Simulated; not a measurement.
# Which axis? Three views of Li₃As

Li₃As, hexagonal, space group P6₃/mmc (No. 194), with a = 4.329 Å and c = 7.729 Å. Cell and atoms were relaxed with PBEsol.

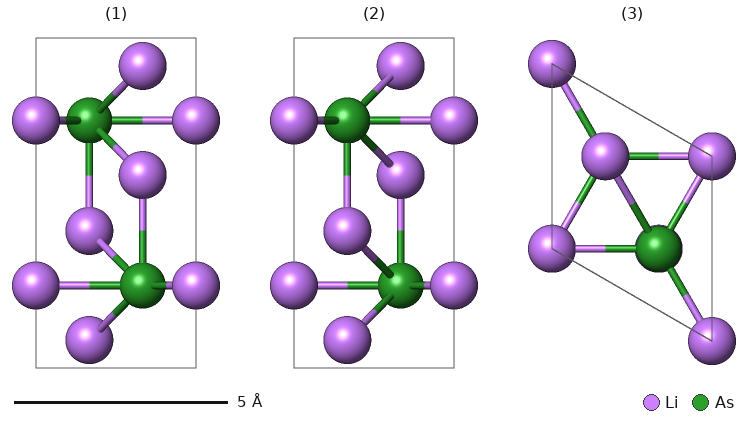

**Which panel looks down c?** Panel (3). Down c the outline of a hexagonal cell is a rhombus with angles of 60° and 120°, 4.33 Å on a side. The other two show rectangles of 3.75 by 7.73 Å, since a and b make an angle of 120° and so one of them is seen foreshortened.

Atoms that lie behind one another merge in such a view: the 14 balls drawn show at 10 places down a, 10 places down b and 6 places down c.

Run time: 4.1 s on 8 threads of Arm Neoverse V2, shared host (cell relaxation, PBEsol, Li3As, 8 atoms, k-mesh 6×6×4, cutoff 420 eV).
